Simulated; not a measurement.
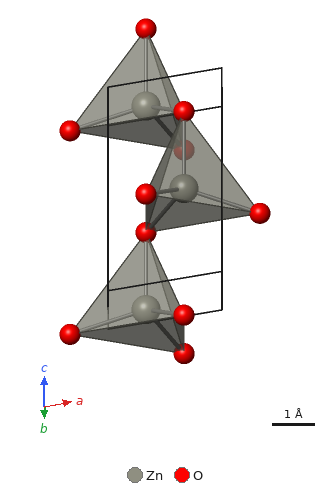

*The structure as given in the input (polyhedral view of the cell of the calculation, seen at an oblique angle; polyhedra are completed across the faces of the cell).*

Geometry relaxation of ZnO (part 1 of 2)

- system: ZnO (P6₃mc, 4 atoms in the cell)
- method: DFT LDA, scalar-relativistic, plane waves, PAW, no spin polarisation

The structure derives from an entry of the Crystallography Open Database. It belongs to a series of runs on one base structure; here: relaxed at 18 GPa.

What the program printed:
```
Engine: dft, x86_64-unknown-linux-gnu
Pseudopotentials: kind: paw
Pseudopotential: Zn, paw, valence charge 12, recommended cutoff 420 eV (normal), Zn.paw
Pseudopotential: O, paw, valence charge 6, recommended cutoff 420 eV (normal), O.paw
Functional definition: SPW92
  exchange = slater_x
  correlation = pw_c
Crystal: 4 atoms, lattice volume = 43.556 Å³
Basis set: ecut = 420 eV, 845 PW (Γ)
Bands: 22, of which v1, the nominal top of the filled ones, is band 18 counted from 1 (17 counted from 0)
Symmetry: 12 space group operations
Space group: P63mc (ITA 186), of the structure as read, at distance tolerance 3.5e-5 Å
k-points: 76 of 864 (time reversal used)
Non-local potential: Zn, projectors of the file, l = 0: 2, l = 1: 2, l = 2: 3, l = 3: 1
Non-local potential: O, projectors of the file, l = 0: 2, l = 1: 2, l = 2: 1
PAW form: soft (Blöchl's): semilocal exchange-correlation on the pseudo side does not see the compensation charge
PAW frozen core: Zn, regenerated for the run's functional, and the local potential with it (the file was generated under x = pbe(κ = 0.804, μ = 0.2195149727645171), c = pbe(β = 0.06672455060314922))
PAW frozen core: O, regenerated for the run's functional, and the local potential with it (the file was generated under x = pbe(κ = 0.804, μ = 0.2195149727645171), c = pbe(β = 0.06672455060314922))
PAW one-centre angular grid: Zn, 590 points (default); XC on 64 Gauss nodes
PAW one-centre angular grid: O, 110 points (default); XC on 64 Gauss nodes
Initial density: superposition of atomic densities (neutral atoms: chi_scale 0, normalization atom), corrected by the library's trained network
Initial wavefunctions: pseudopotential atomic-orbital guess
Functional: x = slater, c = lda
SCF iter   1: F=—  HF=-7603.935867 eV  |F-HF|=—  |Δ(HF+E_count)|=         —  Δρ=1.83e-2  dr2=1.20e-1  ethr=1.77e-3  ⟨swp⟩=5.2  Hψ=6875  notcnv=0  defer=138
preconditioner: auto → Resta (q_TF=auto, 2.643 Å⁻¹)  ε∞=7.6  [insulator: Δε(μ)=0.695 eV  Ē_g=13.141 eV  n_scr=22 (ndim 8)  ℏωp=33.8 eV  f_vac=0.024  ε∞_Penn≈7.6]
SCF iter   2: F=—  HF=-7603.903715 eV  |F-HF|=—  |Δ(HF+E_count)|=   3.22e-2  Δρ=3.61e-3  dr2=2.63e-3  ethr=3.32e-4  ⟨swp⟩=3.0  Hψ=3807  notcnv=0  defer=145
SCF iter   3: F=—  HF=-7603.902991 eV  |F-HF|=—  |Δ(HF+E_count)|=   7.24e-4  Δρ=2.12e-3  dr2=1.04e-3  ethr=7.31e-6  ⟨swp⟩=2.2  Hψ=1940  notcnv=0  defer=150
SCF iter   4: F=—  HF=-7603.902771 eV  |F-HF|=—  |Δ(HF+E_count)|=   2.20e-4  Δρ=8.55e-4  dr2=1.92e-4  ethr=2.89e-6  ⟨swp⟩=2.0  Hψ=2973  notcnv=0  defer=150
SCF iter   5: F=—  HF=-7603.902652 eV  |F-HF|=—  |Δ(HF+E_count)|=   1.19e-4  Δρ=1.94e-4  dr2=1.17e-5  ethr=5.34e-7  ⟨swp⟩=2.0  Hψ=2984  notcnv=0  defer=142
SCF iter   6: F=—  HF=-7603.902657 eV  |F-HF|=—  |Δ(HF+E_count)|=   4.74e-6  Δρ=2.12e-5  dr2=1.70e-7  ethr=3.24e-8  ⟨swp⟩=2.5  Hψ=2952  notcnv=0
SCF iter   7: F=-7603.902657 eV  HF=-7603.902657 eV  |F-HF|=1.75e-8  |Δ(HF+E_count)|=   1.22e-7  Δρ=8.79e-6  dr2=3.00e-8  ethr=2.78e-10  ⟨swp⟩=9.1  Hψ=11863  notcnv=0
SCF 1 converged in 7 iterations: F = -7603.902657 eV  dr2 = 3.00e-8
  greatest PAW one-centre occupation: 0.988 electrons in one spin orbital (limit 2), on the Zn atom at site 1 (counted from 0), in its partial waves of l = 2
relax step   1: F+E_penalty+E_count = -7603.90265729 eV  Δ(F+E_penalty+E_count) = +0.000e0 eV  max|allowed force component| = 4.764e-5 eV/Å  Δτ_max = 0.0000 Å  P = +6.990 GPa  Ω = 43.556 Å³  (7 SCF iters, dr2 threshold 1.00e-7 eV, accepted)
Crystal: 4 atoms, lattice volume = 42.238 Å³
Basis set: ecut = 420 eV, 833 PW (Γ)
Initial density: handed on by an earlier stage of this run
Initial wavefunctions: those handed on with the density
iter 1 solved again at ethr=1.39e-5 eV; its pass at ethr=3.10e-3 eV (dr2=5.01e-3 eV) is discarded
SCF iter   1: F=—  HF=-7603.828482 eV  |F-HF|=—  |Δ(HF+E_count)|=         —  Δρ=3.87e-3  dr2=5.18e-3  ethr=1.39e-5  ⟨swp⟩=1.9  Hψ=8059  notcnv=0  defer=143
preconditioner: auto → Resta (q_TF=auto, 2.657 Å⁻¹)  ε∞=7.5  [insulator: Δε(μ)=0.951 eV  Ē_g=13.464 eV  n_scr=22 (ndim 8)  ℏωp=34.3 eV  f_vac=0.015  ε∞_Penn≈7.5]
SCF iter   2: F=—  HF=-7603.826950 eV  |F-HF|=—  |Δ(HF+E_count)|=   1.53e-3  Δρ=9.81e-4  dr2=2.93e-4  ethr=1.39e-5  ⟨swp⟩=2.0  Hψ=3109  notcnv=0  defer=152
SCF iter   3: F=—  HF=-7603.826892 eV  |F-HF|=—  |Δ(HF+E_count)|=   5.82e-5  Δρ=5.70e-4  dr2=1.52e-4  ethr=8.14e-7  ⟨swp⟩=2.8  Hψ=3125  notcnv=0  defer=86
SCF iter   4: F=—  HF=-7603.826878 eV  |F-HF|=—  |Δ(HF+E_count)|=   1.39e-5  Δρ=3.99e-4  dr2=3.99e-5  ethr=4.23e-7  ⟨swp⟩=2.0  Hψ=2777  notcnv=0  defer=3
SCF iter   5: F=—  HF=-7603.826866 eV  |F-HF|=—  |Δ(HF+E_count)|=   1.17e-5  Δρ=7.56e-5  dr2=1.41e-6  ethr=1.11e-7  ⟨swp⟩=2.0  Hψ=2883  notcnv=0  defer=108
SCF iter   6: F=-7603.826867 eV  HF=-7603.826866 eV  |F-HF|=2.54e-8  |Δ(HF+E_count)|=   4.37e-7  Δρ=9.63e-6  dr2=3.29e-8  ethr=1.11e-9  ⟨swp⟩=10.1  Hψ=12697  notcnv=0
SCF 2 converged in 6 iterations: F = -7603.826867 eV  dr2 = 3.29e-8
  greatest PAW one-centre occupation: 0.988 electrons in one spin orbital (limit 2), on the Zn atom at site 0 (counted from 0), in its partial waves of l = 2
relax step   2: F+E_penalty+E_count = -7603.82686651 eV  Δ(F+E_penalty+E_count) = +7.579e-2 eV  max|allowed force component| = 1.454e-3 eV/Å  Δτ_max = 0.0006 Å  P = +13.545 GPa  Ω = 42.238 Å³  energy of the carried Pulay correction = +8.067e-3 eV  (6 SCF iters, dr2 threshold 4.00e-7 eV, accepted)
Crystal: 4 atoms, lattice volume = 41.387 Å³
Basis set: ecut = 420 eV, 785 PW (Γ)
iter 1 solved again at ethr=6.50e-6 eV; its pass at ethr=3.10e-3 eV (dr2=2.34e-3 eV) is discarded
SCF iter   1: F=—  HF=-7603.748564 eV  |F-HF|=—  |Δ(HF+E_count)|=         —  Δρ=2.70e-3  dr2=2.47e-3  ethr=6.50e-6  ⟨swp⟩=1.4  Hψ=7847  notcnv=0  defer=129
preconditioner: auto → Resta (q_TF=auto, 2.666 Å⁻¹)  ε∞=7.5  [insulator: Δε(μ)=0.969 eV  Ē_g=13.612 eV  n_scr=22 (ndim 8)  ℏωp=34.6 eV  f_vac=0.013  ε∞_Penn≈7.5]
SCF iter   2: F=—  HF=-7603.747833 eV  |F-HF|=—  |Δ(HF+E_count)|=   7.31e-4  Δρ=6.55e-4  dr2=1.30e-4  ethr=6.50e-6  ⟨swp⟩=2.0  Hψ=3119  notcnv=0  defer=152
SCF iter   3: F=—  HF=-7603.747809 eV  |F-HF|=—  |Δ(HF+E_count)|=   2.40e-5  Δρ=3.81e-4  dr2=6.58e-5  ethr=3.61e-7  ⟨swp⟩=3.0  Hψ=3207  notcnv=0  defer=13
SCF iter   4: F=—  HF=-7603.747804 eV  |F-HF|=—  |Δ(HF+E_count)|=   5.54e-6  Δρ=2.66e-4  dr2=1.73e-5  ethr=1.83e-7  ⟨swp⟩=2.0  Hψ=2778  notcnv=0  defer=2
SCF iter   5: F=—  HF=-7603.747799 eV  |F-HF|=—  |Δ(HF+E_count)|=   5.37e-6  Δρ=4.74e-5  dr2=5.37e-7  ethr=4.81e-8  ⟨swp⟩=2.0  Hψ=2882  notcnv=0  defer=19
SCF iter   6: F=-7603.747799 eV  HF=-7603.747799 eV  |F-HF|=6.88e-9  |Δ(HF+E_count)|=   2.05e-7  Δρ=5.97e-6  dr2=1.28e-8  ethr=1.11e-9  ⟨swp⟩=9.5  Hψ=12343  notcnv=0
SCF 3 converged in 6 iterations: F = -7603.747799 eV  dr2 = 1.28e-8
relax step   3: F+E_penalty+E_count = -7603.74779880 eV  Δ(F+E_penalty+E_count) = +7.907e-2 eV  max|allowed force component| = 5.056e-3 eV/Å  Δτ_max = 0.0001 Å  P = +18.327 GPa  Ω = 41.387 Å³  energy of the carried Pulay correction = +1.340e-2 eV  (6 SCF iters, dr2 threshold 4.00e-7 eV, accepted)
Crystal: 4 atoms, lattice volume = 41.444 Å³
iter 1 solved again at ethr=3.65e-8 eV; its pass at ethr=3.10e-3 eV (dr2=1.32e-5 eV) is discarded
SCF iter   1: F=—  HF=-7603.753911 eV  |F-HF|=—  |Δ(HF+E_count)|=         —  Δρ=2.01e-4  dr2=1.30e-5  ethr=3.65e-8  ⟨swp⟩=2.0  Hψ=7601  notcnv=0
preconditioner: auto → Resta (q_TF=auto, 2.665 Å⁻¹)  ε∞=7.5  [insulator: Δε(μ)=0.938 eV  Ē_g=13.584 eV  n_scr=22 (ndim 8)  ℏωp=34.6 eV  f_vac=0.018  ε∞_Penn≈7.5]
SCF iter   2: F=—  HF=-7603.753907 eV  |F-HF|=—  |Δ(HF+E_count)|=   3.94e-6  Δρ=5.51e-5  dr2=7.39e-7  ethr=3.61e-8  ⟨swp⟩=2.0  Hψ=2951  notcnv=0
SCF iter   3: F=-7603.753907 eV  HF=-7603.753907 eV  |F-HF|=1.27e-7  |Δ(HF+E_count)|=   1.63e-7  Δρ=2.96e-5  dr2=3.28e-7  ethr=1.07e-9  ⟨swp⟩=10.0  Hψ=12957  notcnv=0
SCF 4 converged in 3 iterations: F = -7603.753907 eV  dr2 = 3.28e-7
relax step   4: F+E_penalty+E_count = -7603.75390658 eV  Δ(F+E_penalty+E_count) = -6.108e-3 eV  max|allowed force component| = 6.809e-3 eV/Å  Δτ_max = 0.0002 Å  P = +17.991 GPa  Ω = 41.444 Å³  energy of the carried Pulay correction = +1.304e-2 eV  (3 SCF iters, dr2 threshold 3.86e-7 eV, accepted)
Crystal: 4 atoms, lattice volume = 41.443 Å³
iter 1 solved again at ethr=7.89e-8 eV; its pass at ethr=3.10e-3 eV (dr2=2.84e-5 eV) is discarded
SCF iter   1: F=—  HF=-7603.753867 eV  |F-HF|=—  |Δ(HF+E_count)|=         —  Δρ=4.07e-4  dr2=2.79e-5  ethr=7.89e-8  ⟨swp⟩=2.1  Hψ=7746  notcnv=0  defer=152
preconditioner: auto → Resta (q_TF=auto, 2.665 Å⁻¹)  ε∞=7.5  [insulator: Δε(μ)=0.938 eV  Ē_g=13.585 eV  n_scr=22 (ndim 8)  ℏωp=34.6 eV  f_vac=0.018  ε∞_Penn≈7.5]
SCF iter   2: F=—  HF=-7603.753856 eV  |F-HF|=—  |Δ(HF+E_count)|=   1.10e-5  Δρ=2.03e-4  dr2=7.24e-6  ethr=7.74e-8  ⟨swp⟩=2.0  Hψ=2772  notcnv=0
SCF iter   3: F=—  HF=-7603.753853 eV  |F-HF|=—  |Δ(HF+E_count)|=   3.02e-6  Δρ=2.77e-5  dr2=2.44e-7  ethr=2.01e-8  ⟨swp⟩=2.0  Hψ=2814  notcnv=0
SCF iter   4: F=—  HF=-7603.753854 eV  |F-HF|=—  |Δ(HF+E_count)|=   1.31e-6  Δρ=2.17e-5  dr2=1.13e-7  ethr=6.77e-10  ⟨swp⟩=2.0  Hψ=2888  notcnv=0
SCF iter   5: F=—  HF=-7603.753854 eV  |F-HF|=—  |Δ(HF+E_count)|=   5.14e-8  Δρ=4.11e-6  dr2=7.14e-9  ethr=3.14e-10  ⟨swp⟩=2.0  Hψ=2884  notcnv=0
SCF iter   6: F=-7603.753854 eV  HF=-7603.753854 eV  |F-HF|=1.22e-9  |Δ(HF+E_count)|=  6.92e-10  Δρ=2.41e-6  dr2=1.92e-9  ethr=8.05e-12  ⟨swp⟩=7.3  Hψ=10125  notcnv=0
SCF 5 converged in 6 iterations: F = -7603.753854 eV  dr2 = 1.92e-9
relax step   5: F+E_penalty+E_count = -7603.75385440 eV  Δ(F+E_penalty+E_count) = +5.218e-5 eV  max|allowed force component| = 8.437e-3 eV/Å  Δτ_max = 0.0017 Å  P = +17.991 GPa  Ω = 41.443 Å³  energy of the carried Pulay correction = +1.304e-2 eV  (6 SCF iters, dr2 threshold 2.90e-9 eV, accepted)
Crystal: 4 atoms, lattice volume = 41.442 Å³
iter 1 solved again at ethr=1.77e-10 eV; its pass at ethr=3.10e-3 eV (dr2=6.38e-8 eV) is discarded
SCF iter   1: F=—  HF=-7603.753761 eV  |F-HF|=—  |Δ(HF+E_count)|=         —  Δρ=3.19e-5  dr2=1.38e-7  ethr=1.77e-10  ⟨swp⟩=3.0  Hψ=8915  notcnv=0
preconditioner: auto → Resta (q_TF=auto, 2.665 Å⁻¹)  ε∞=7.5  [insulator: Δε(μ)=0.938 eV  Ē_g=13.586 eV  n_scr=22 (ndim 8)  ℏωp=34.6 eV  f_vac=0.018  ε∞_Penn≈7.5]
SCF iter   2: F=—  HF=-7603.753761 eV  |F-HF|=—  |Δ(HF+E_count)|=   1.23e-7  Δρ=1.75e-5  dr2=4.91e-8  ethr=1.77e-10  ⟨swp⟩=2.9  Hψ=3378  notcnv=0
SCF iter   3: F=-7603.753761 eV  HF=-7603.753761 eV  |F-HF|=1.18e-9  |Δ(HF+E_count)|=   3.78e-8  Δρ=2.54e-6  dr2=2.16e-9  ethr=1.06e-10  ⟨swp⟩=8.9  Hψ=11408  notcnv=0
SCF 6 converged in 3 iterations: F = -7603.753761 eV  dr2 = 2.16e-9
relax step   6: F+E_penalty+E_count = -7603.75376118 eV  Δ(F+E_penalty+E_count) = +9.322e-5 eV  max|allowed force component| = 5.147e-4 eV/Å  Δτ_max = 0.0000 Å  P = +17.996 GPa  Ω = 41.442 Å³  energy of the carried Pulay correction = +1.305e-2 eV  (3 SCF iters, dr2 threshold 3.83e-8 eV, accepted)
Initial wavefunctions: pseudopotential atomic-orbital guess (no wavefunctions were taken with the density)
iter 1 solved again at ethr=1.68e-7 eV; its pass at ethr=3.10e-3 eV (dr2=6.06e-5 eV) is discarded
SCF iter   1: F=—  HF=-7603.743525 eV  |F-HF|=—  |Δ(HF+E_count)|=         —  Δρ=4.74e-4  dr2=1.36e-5  ethr=1.68e-7  ⟨swp⟩=2.9  Hψ=11148  notcnv=0  defer=148
preconditioner: auto → Resta (q_TF=auto, 2.665 Å⁻¹)  ε∞=7.5  [insulator: Δε(μ)=0.936 eV  Ē_g=13.586 eV  n_scr=22 (ndim 8)  ℏωp=34.6 eV  f_vac=0.017  ε∞_Penn≈7.5]
SCF iter   2: F=—  HF=-7603.743523 eV  |F-HF|=—  |Δ(HF+E_count)|=   1.26e-6  Δρ=2.55e-4  dr2=6.60e-6  ethr=3.77e-8  ⟨swp⟩=2.0  Hψ=3012  notcnv=0  defer=28
SCF iter   3: F=—  HF=-7603.743523 eV  |F-HF|=—  |Δ(HF+E_count)|=   2.66e-8  Δρ=9.13e-5  dr2=4.63e-7  ethr=1.83e-8  ⟨swp⟩=2.9  Hψ=3247  notcnv=0  defer=1
SCF iter   4: F=—  HF=-7603.743523 eV  |F-HF|=—  |Δ(HF+E_count)|=   8.84e-8  Δρ=2.08e-5  dr2=1.00e-7  ethr=1.29e-9  ⟨swp⟩=2.0  Hψ=2887  notcnv=0
SCF iter   5: F=—  HF=-7603.743523 eV  |F-HF|=—  |Δ(HF+E_count)|=   5.23e-8  Δρ=3.91e-6  dr2=1.66e-9  ethr=2.78e-10  ⟨swp⟩=2.0  Hψ=2884  notcnv=0
SCF iter   6: F=—  HF=-7603.743523 eV  |F-HF|=—  |Δ(HF+E_count)|=   1.01e-8  Δρ=1.82e-6  dr2=4.65e-10  ethr=4.61e-12  ⟨swp⟩=2.0  Hψ=3035  notcnv=0
SCF iter   7: F=-7603.743523 eV  HF=-7603.743523 eV  |F-HF|=2.73e-12  |Δ(HF+E_count)|=  7.28e-11  Δρ=1.51e-7  dr2=4.03e-12  ethr=1.00e-12  ⟨swp⟩=5.2  Hψ=10025  notcnv=0
SCF 7 converged in 7 iterations: F = -7603.743523 eV  dr2 = 4.03e-12
relax step   7: F+E_penalty+E_count = -7603.74352342 eV  Δ(F+E_penalty+E_count) = +1.024e-2 eV  max|allowed force component| = 8.237e-4 eV/Å  Δτ_max = 0.0000 Å  P = +17.594 GPa  Ω = 41.442 Å³  stress off target by 4.09e-1 GPa  SCF on the basis re-selected at this cell (its energy is not comparable with the rows above)  (7 SCF iters)
basis re-selected at this cell: Δ(F+E_penalty+E_count) = +1.024e-2 eV, ΔP = -0.402 GPa vs the last step (what re-selecting the basis moved, of the pressure what is left beyond the Pulay correction that the steps carried, after the strain that the cell walked since its last selection, with what the two solves' SCF thresholds leave and, on support functions, any second-order correction that the steps lacked; it is no measure of the basis error at this ecutwfc). This SCF's stress stands 4.09e-1 GPa from its target on what of the cell is left free (relax.cell.stress_tol is 2.00e-2 GPa) and its largest allowed force component is 8.24e-4 eV/Å (relax.f_tol is 1.00e-3 eV/Å): not within both, so this SCF does not close the relaxation
Crystal: 4 atoms, lattice volume = 41.373 Å³
iter 1 solved again at ethr=4.89e-8 eV; its pass at ethr=3.10e-3 eV (dr2=1.76e-5 eV) is discarded
SCF iter   1: F=—  HF=-7603.736310 eV  |F-HF|=—  |Δ(HF+E_count)|=         —  Δρ=2.29e-4  dr2=1.76e-5  ethr=4.89e-8  ⟨swp⟩=2.0  Hψ=7596  notcnv=0
preconditioner: auto → Resta (q_TF=auto, 2.666 Å⁻¹)  ε∞=7.5  [insulator: Δε(μ)=0.941 eV  Ē_g=13.600 eV  n_scr=22 (ndim 8)  ℏωp=34.6 eV  f_vac=0.016  ε∞_Penn≈7.5]
SCF iter   2: F=—  HF=-7603.736304 eV  |F-HF|=—  |Δ(HF+E_count)|=   5.21e-6  Δρ=5.44e-5  dr2=8.83e-7  ethr=4.88e-8  ⟨swp⟩=2.0  Hψ=2962  notcnv=0
SCF iter   3: F=—  HF=-7603.736304 eV  |F-HF|=—  |Δ(HF+E_count)|=   1.51e-7  Δρ=3.14e-5  dr2=4.38e-7  ethr=1.11e-9  ⟨swp⟩=9.7  Hψ=12657  notcnv=0
SCF iter   4: F=-7603.736304 eV  HF=-7603.736304 eV  |F-HF|=1.35e-7  |Δ(HF+E_count)|=   2.88e-8  Δρ=2.23e-5  dr2=1.20e-7  ethr=1.11e-9  ⟨swp⟩=8.1  Hψ=11280  notcnv=0
SCF 8 converged in 4 iterations: F = -7603.736304 eV  dr2 = 1.20e-7
relax step   8: F+E_penalty+E_count = -7603.73630401 eV  Δ(F+E_penalty+E_count) = +7.219e-3 eV  max|allowed force component| = 2.889e-4 eV/Å  Δτ_max = 0.0001 Å  P = +17.996 GPa  Ω = 41.373 Å³  energy of the carried Pulay correction = +4.220e-4 eV  (4 SCF iters, dr2 threshold 4.00e-7 eV, accepted)
iter 1 solved again at ethr=1.90e-7 eV; its pass at ethr=3.10e-3 eV (dr2=6.83e-5 eV) is discarded
SCF iter   1: F=—  HF=-7603.735831 eV  |F-HF|=—  |Δ(HF+E_count)|=         —  Δρ=2.99e-5  dr2=1.40e-7  ethr=1.90e-7  ⟨swp⟩=2.9  Hψ=11133  notcnv=0  defer=147
preconditioner: auto → Resta (q_TF=auto, 2.666 Å⁻¹)  ε∞=7.5  [insulator: Δε(μ)=0.939 eV  Ē_g=13.599 eV  n_scr=22 (ndim 8)  ℏωp=34.6 eV  f_vac=0.016  ε∞_Penn≈7.5]
SCF iter   2: F=—  HF=-7603.735831 eV  |F-HF|=—  |Δ(HF+E_count)|=   5.08e-7  Δρ=1.24e-5  dr2=3.37e-8  ethr=3.89e-10  ⟨swp⟩=2.0  Hψ=2920  notcnv=0  defer=29
SCF iter   3: F=—  HF=-7603.735831 eV  |F-HF|=—  |Δ(HF+E_count)|=   1.92e-9  Δρ=8.99e-6  dr2=1.75e-8  ethr=9.35e-11  ⟨swp⟩=2.0  Hψ=2766  notcnv=0  defer=29
SCF iter   4: F=—  HF=-7603.735831 eV  |F-HF|=—  |Δ(HF+E_count)|=  5.91e-11  Δρ=1.44e-6  dr2=4.80e-10  ethr=4.87e-11  ⟨swp⟩=2.0  Hψ=2888  notcnv=0  defer=29
SCF iter   5: F=—  HF=-7603.735831 eV  |F-HF|=—  |Δ(HF+E_count)|=  2.20e-10  Δρ=5.72e-7  dr2=1.15e-10  ethr=1.33e-12  ⟨swp⟩=2.0  Hψ=3012  notcnv=0  defer=29
SCF iter   6: F=—  HF=-7603.735831 eV  |F-HF|=—  |Δ(HF+E_count)|=  1.73e-11  Δρ=1.57e-7  dr2=8.62e-12  ethr=1.00e-12  ⟨swp⟩=2.0  Hψ=2938  notcnv=0  defer=29
SCF iter   7: F=-7603.735831 eV  HF=-7603.735831 eV  |F-HF|=2.73e-12  |Δ(HF+E_count)|=    0.00e0  Δρ=4.46e-8  dr2=4.34e-13  ethr=1.00e-12  ⟨swp⟩=6.9  Hψ=8843  notcnv=0
SCF 9 converged in 7 iterations: F = -7603.735831 eV  dr2 = 4.34e-13
relax step   9: F+E_penalty+E_count = -7603.73583082 eV  Δ(F+E_penalty+E_count) = +4.732e-4 eV  max|allowed force component| = 2.149e-4 eV/Å  Δτ_max = 0.0000 Å  P = +17.987 GPa  Ω = 41.373 Å³  stress off target by 1.52e-2 GPa  SCF on the basis re-selected at this cell (its energy is not comparable with the rows above)  (7 SCF iters)
```

Time and hardware: the LDA cell relaxation behind this (4 atoms in its input) took 20 s on one thread of AMD EPYC 9R45 (Zen 5), with a peak memory of 0.44 GiB. Command: `dft run input.yaml --threads 1 --pin off --max-ram 3072MiB --backend cpu --events-out ev --progress --plain --runs-dir out`. The host was shared with other jobs. The program was a development build.
